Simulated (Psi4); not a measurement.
# C4H6 (methylenecyclopropane) at TPSS/def2-SVP

What is the vertical ionisation energy of C4H6 (methylenecyclopropane) at TPSS/def2-SVP? 

The calculation is run with Psi4 1.11.

1 further run of the same task is left out (set aside as unsound or not needed).

**What was measured.**

From NIST CCCBDB, for the gas: dipole moment 0.4 D.

The results are compared with them further down.

### 1 Starting point

C4H6 has 10 atoms, charge 0, and is taken as a singlet. As SMILES, `C=C1CC1`. The shape is that of a PBE0-D4/def2-TZVP optimisation.

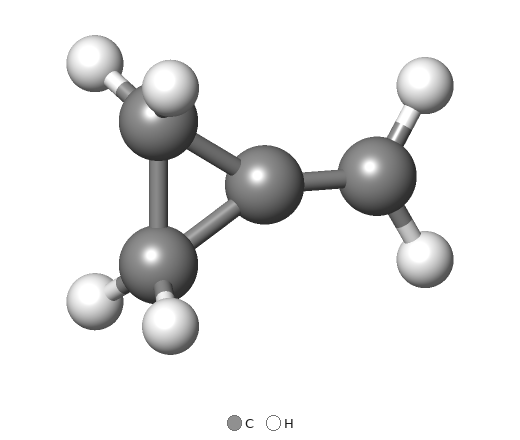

Viewed from a chosen angle; carbon grey, hydrogen white.

### 2 Energy and gradient at TPSS/def2-SVP

The input, input.inp:

```
memory 2200 MB

molecule mol {
  0 1
  C     -1.246550     0.749310    -0.827290
  C     -0.267200     0.160900    -0.177320
  C      0.559730    -1.024530     0.014480
  C      0.756050     0.233700     0.858730
  H     -1.784520     0.237140    -1.617880
  H     -1.546990     1.765000    -0.593050
  H      0.122140    -1.892780     0.496620
  H      1.316520    -1.257730    -0.727620
  H      1.642590     0.831980     0.674530
  H      0.448240     0.197000     1.898790
  units angstrom
  symmetry c1
}

set {
  basis def2-SVP
  puream true
  e_convergence 1e-09
  d_convergence 1e-08
  scf_type pk
  dft_radial_points 99
  dft_spherical_points 590
}

result, w = gradient('tpss', return_wfn=True)
oeprop(w, 'MULLIKEN_CHARGES', 'LOWDIN_CHARGES', 'WIBERG_LOWDIN_INDICES', title='TPSS')
```

The run is started by

```
psi4 input.inp input.out -n 1
```

input.out:

```text
[...]
  Running in c1 symmetry.
[...]
  Nuclear repulsion =  109.841328026257159
[...]
  Multiplicity = 1
[...]
  Nalpha       = 15
  Nbeta        = 15
[...]
    Number of basis functions: 86
[...]
   @RKS iter   1:  -155.47117604854952    4.93188e-02   9.64492e-03 DIIS/ADIIS
[...]
   @RKS iter  10:  -155.88507213659273   -1.07292e-10   8.64220e-09 DIIS
[...]
    Orbital Energies [Eh]
    ---------------------
    Doubly Occupied:
       1A    -10.006767     2A    -10.006732     3A    -10.003732
       4A     -9.994173     5A     -0.798777     6A     -0.654424
       7A     -0.553467     8A     -0.484353     9A     -0.437431
      10A     -0.421239    11A     -0.390765    12A     -0.333841
      13A     -0.273446    14A     -0.256509    15A     -0.228833
[...]
  @RKS Final Energy:  -155.88507213659273
   => Energetics <=
    Nuclear Repulsion Energy =            109.8413280262571590
    One-Electron Energy =                -425.3127497703644622
    Two-Electron Energy =                 183.5407888685114131
    DFT Exchange-Correlation Energy =     -23.9544392609968071
    Empirical Dispersion Energy =           0.0000000000000000
    VV10 Nonlocal Energy =                  0.0000000000000000
    Total Energy =                       -155.8850721365927257
[...]
 Multipole Moments:
 ------------------------------------------------------------------------------------
     Multipole            Electronic (a.u.)      Nuclear  (a.u.)        Total (a.u.)
 ------------------------------------------------------------------------------------
 L = 1.  Multiply by 2.5417464519 to convert [e a0] to [Debye]
 Dipole X            :         -0.3022270            0.4120741            0.1098471
 Dipole Y            :          0.1824034           -0.2484925           -0.0660891
 Dipole Z            :         -0.2005238            0.2734950            0.0729712
 Magnitude           :                                                    0.1475092
[...]
  -Total Gradient:
     Atom            X                  Y                   Z
    ------   -----------------  -----------------  -----------------
       1        0.008975369643    -0.005398567728     0.005945577646
       2       -0.004815351099     0.002923812644    -0.003186073391
       3       -0.001506249153     0.001506142118    -0.000671684105
       4       -0.001675604985     0.000376714959    -0.001436974122
       5        0.004654289533     0.003533494199     0.006370120510
       6        0.002841743059    -0.008045682325    -0.001390378844
       7        0.003391131333     0.007914747904    -0.003692572966
       8       -0.006366378400     0.002724139845     0.006299932932
       9       -0.007625695093    -0.005362789137     0.000880235809
      10        0.002126146597    -0.000171642307    -0.009118577136
[...]
  Mulliken Charges: (a.u.)
   Center  Symbol    Alpha    Beta     Spin     Total
       1     C     3.02934  3.02934  0.00000 -0.05868
       2     C     3.04713  3.04713  0.00000 -0.09427
       3     C     3.02080  3.02080  0.00000 -0.04161
       4     C     3.02079  3.02079  0.00000 -0.04158
       5     H     0.48967  0.48967  0.00000  0.02067
       6     H     0.48966  0.48966  0.00000  0.02067
       7     H     0.47565  0.47565  0.00000  0.04870
       8     H     0.47565  0.47565  0.00000  0.04869
       9     H     0.47565  0.47565  0.00000  0.04870
      10     H     0.47565  0.47565  0.00000  0.04870
[...]
```

Wall time 35 s (1 thread of Intel Xeon 6975P-C (Granite Rapids), shared host); peak memory 1.3 GiB.

### 3 The doublet cation, same level

The input, c4h6.xyz:

```xyz
10
C4H6
C     -1.246550     0.749310    -0.827290
C     -0.267200     0.160900    -0.177320
C      0.559730    -1.024530     0.014480
C      0.756050     0.233700     0.858730
H     -1.784520     0.237140    -1.617880
H     -1.546990     1.765000    -0.593050
H      0.122140    -1.892780     0.496620
H      1.316520    -1.257730    -0.727620
H      1.642590     0.831980     0.674530
H      0.448240     0.197000     1.898790
```

The input, calc.py:

```python
import psi4

psi4.set_memory(2200000000)
psi4.set_num_threads(1)
psi4.set_output_file('psi4.out', False)

with open('c4h6.xyz') as f:
    atoms = ''.join(f.readlines()[2:])
geom = psi4.geometry('1 2\n' + atoms + 'symmetry c1\nno_reorient\nno_com')

options = {'reference': 'uks', 'puream': True, 'e_convergence': 1e-09, 'd_convergence': 1e-08, 'scf_type': 'pk', 'dft_radial_points': 99, 'dft_spherical_points': 590, 'maxiter': 100}
psi4.set_options(options)

E, wfn = psi4.gradient('tpss/def2-SVP', return_wfn=True)
print('gradient / Eh bohr^-1')
print(E.np.round(6))
print(f'energy = {wfn.energy():.10f} Eh')
```

The run is started by

```
python calc.py
```

psi4.out (excerpt; [...] marks lines left out):

```text
[...]
  Running in c1 symmetry.
[...]
  Nuclear repulsion =  109.841328026257159
[...]
  Multiplicity = 2
[...]
  Nalpha       = 15
  Nbeta        = 14
[...]
    Number of basis functions: 86
[...]
   @UKS iter   1:  -155.29198594107004    2.28509e-01   7.58371e-03 DIIS/ADIIS
[...]
   @UKS iter  14:  -155.53178768642459   -1.67688e-12   3.53282e-09 DIIS
[...]
   @S^2 Observed:                7.525882751E-01
[...]
  @UKS Final Energy:  -155.53178768642459
   => Energetics <=
    Nuclear Repulsion Energy =            109.8413280262571590
    One-Electron Energy =                -417.5564918871219788
    Two-Electron Energy =                 175.8462391495235124
    DFT Exchange-Correlation Energy =     -23.6628629750832751
    Empirical Dispersion Energy =           0.0000000000000000
    VV10 Nonlocal Energy =                  0.0000000000000000
    Total Energy =                       -155.5317876864245932
[...]
 Multipole Moments:
 ------------------------------------------------------------------------------------
     Multipole            Electronic (a.u.)      Nuclear  (a.u.)        Total (a.u.)
 ------------------------------------------------------------------------------------
 L = 1.  Multiply by 2.5417464519 to convert [e a0] to [Debye]
 Dipole X            :          1.2957760           -1.8705265           -0.5747505
 Dipole Y            :         -0.7824043            1.1279586            0.3455543
 Dipole Z            :          0.8601401           -1.2415690           -0.3814288
 Magnitude           :                                                    0.7715140
[...]
  -Total Gradient:
     Atom            X                  Y                   Z
    ------   -----------------  -----------------  -----------------
       1        0.073655385128    -0.044256364067     0.048870718284
       2       -0.092152648685     0.055410648374    -0.061147329087
       3        0.004068601970    -0.013414299389    -0.003038155116
       4        0.007145798883     0.006636525367     0.010480745762
       5        0.006102782344     0.004564594657     0.008357113340
       6        0.003776522370    -0.010509324158    -0.001795540602
       7        0.006741084730     0.011278327833    -0.001713514218
       8       -0.005680140050     0.004662075067     0.011024032632
       9       -0.008046000133    -0.010485902325     0.000846840506
      10        0.004388335136    -0.003886090031    -0.011885107537
[...]
```

Standard output:

```text
gradient / Eh bohr^-1
[[ 0.073655 -0.044256  0.048871]
 [-0.092153  0.055411 -0.061147]
 [ 0.004069 -0.013414 -0.003038]
 [ 0.007146  0.006637  0.010481]
 [ 0.006103  0.004565  0.008357]
 [ 0.003777 -0.010509 -0.001796]
 [ 0.006741  0.011278 -0.001714]
 [-0.00568   0.004662  0.011024]
 [-0.008046 -0.010486  0.000847]
 [ 0.004388 -0.003886 -0.011885]]
energy = -155.5317876864 Eh
```

It took 67 s on 1 thread of Intel Xeon 6975P-C (Granite Rapids), shared host; peak memory 1.3 GiB.

### 4 Summary of results

Level: TPSS/def2-SVP.

| quantity | value |
| --- | --- |
| singlet C4H6: total energy | -155.88507 Eh |
| singlet C4H6: dipole moment | 0.37 D |
| singlet C4H6: HOMO energy | -6.23 eV |
| singlet C4H6: LUMO energy | -0.50 eV |
| singlet C4H6: HOMO–LUMO gap | 5.73 eV |
| singlet C4H6: largest force on an atom | 0.619 eV/Å |
| doublet cation: total energy | -155.53179 Eh |
| doublet cation: HOMO energy (highest over α and β) | -13.78 eV |
| doublet cation: LUMO energy (lowest over α and β) | -12.90 eV |
| doublet cation: ⟨S²⟩ | 0.753 |
| doublet cation: largest force on an atom | 6.361 eV/Å |
| vertical ionisation energy (to the doublet cation) | 9.613 eV |

**Reading.** The vertical ionisation energy comes to 9.61 eV (222 kcal/mol). The largest force (singlet C4H6) is 0.62 eV/Å: the shape isn't a stationary point for this species at this level. −ε(HOMO) before ionisation, 6.23 eV, is 3.39 eV below this ionisation energy. Mulliken charges (singlet C4H6) run from -0.09 on C2 to +0.05 on H7. At TPSS/def2-SVP: Experiment gives 0.40 D for the dipole moment (NIST CCCBDB), so the computed value is 0.03 D (6 %) too low.
